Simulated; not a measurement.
Single-point calculation of C$_{3}$H$_{3}$F$_{3}$O

The run: single-point calculation of C$_{3}$H$_{3}$F$_{3}$O, SMILES FCC1(F)OC1F. Method and program: RKS r2SCANh-D4/def2-TZVPP.

The geometry comes from this level: PBE0-D4/def2-TZVP.

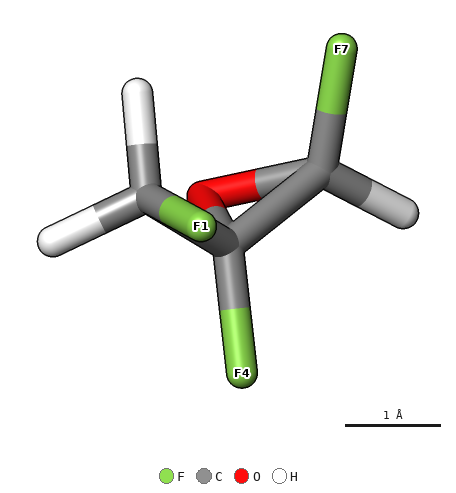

Fig. 1: The structure (stick view, seen at a tilt; atoms are numbered from 1 in the order of the input).

**Key numbers**

```csv
quantity,value
outcome,converged
total energy,−13355.0830 eV
mean-field energy,−13355.0360 eV
dispersion energy,−0.0470 eV
SCF solution under orbital rotations,stable
HOMO,−8.58 eV
LUMO,0.93 eV
hardware,"4 threads of Intel Xeon @ 2.50GHz, 180 GiB of memory available, shared host"
wall time,11 s (CPU time 29 s)
peak memory,0.67 GiB
```

**Input file**
```yaml
crystal:
  periodic: [false, false, false]
  atoms:
    - {symbol: F, position_ang: [-1.860125, 0.025176, 1.083540]}
    - {symbol: C, position_ang: [-1.108790, 0.560118, 0.067631]}
    - {symbol: C, position_ang: [-0.030786, -0.400679, -0.324789]}
    - {symbol: F, position_ang: [-0.516645, -1.575434, -0.766498]}
    - {symbol: O, position_ang: [1.009692, 0.121731, -1.102504]}
    - {symbol: C, position_ang: [1.332414, -0.359548, 0.168976]}
    - {symbol: F, position_ang: [1.706193, 0.577547, 1.054908]}
    - {symbol: H, position_ang: [-0.658059, 1.495357, 0.403063]}
    - {symbol: H, position_ang: [-1.758080, 0.743980, -0.793681]}
    - {symbol: H, position_ang: [1.967385, -1.239448, 0.212456]}
basis:
  gaussian: {orbitals: def2-TZVPP}
hamiltonian: {xc: {name: r2SCANh}, dispersion: d4}
output: {orbitals: {seedname: orbitals}}
```

Launched with:
```bash
dft run in.yaml --threads 4 --pin off --events-out ev --progress --plain --max-ram 10444MiB
```

**Output**
```
Functional definition: r2SCANh
  name "r2SCANh"
  cite "Bursch, Neugebauer, Ehlert & Grimme, J. Chem. Phys. 156, 134105 (2022) doi:10.1063/5.0086040"
  cite "Furness, Kaplan, Ning, Perdew & Sun, J. Phys. Chem. Lett. 11, 8208 (2020) doi:10.1021/acs.jpclett.0c02405"
  cite "Furness, Kaplan, Ning, Perdew & Sun, J. Phys. Chem. Lett. 11, 9248 (2020) doi:10.1021/acs.jpclett.0c03077"
  parent r2scan
  parameter a = 0.1
  parameter k0 = 0.174
  parameter k1 = 0.065
  parameter a1 = 4.9479
  exchange = (1 - a)*r2scan_x(k0 = k0, k1 = k1, a1 = a1) + a*exact_x
  correlation = r2scan_c
1336 factors; their error is unknown
mean field evaluation 1: about -13351.3415 eV, gradient 4.7e1 eV
mean field evaluation 2: about -13350.1777 eV, gradient 5.4e1 eV
mean field evaluation 4: about -13355.0373 eV, gradient 2.4e0 eV
mean field evaluation 8: about -13355.0354 eV, gradient 7.1e-1 eV
mean field evaluation 16: about -13355.0360 eV, gradient 3.1e-5 eV
mean field -13355.03596262 eV, -490.7885192578 hartree, gradient 3.1e-5 eV, S^2 0.000000; 0 other end points of the search recorded, 0 dependent functions left out
reference -13355.03597064 eV, -490.7885195524 hartree; 28, 28 occupied and 231, 231 virtual orbitals, 1336 factors
Total energy: -13355.08301034 eV, -490.7902482295 hartree
```

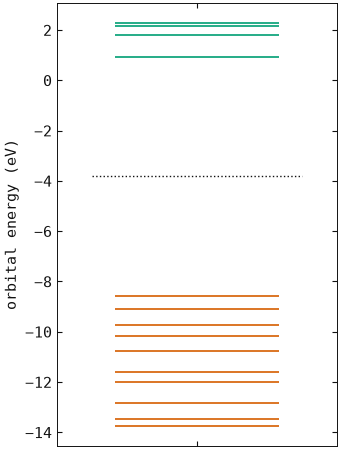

Fig. 2: Orbital energies near the frontier; the dotted line parts filled from empty levels, and levels within 0.02 eV of each other stand side by side. Highest filled −8.58 eV, lowest empty 0.93 eV, 9.51 eV apart.
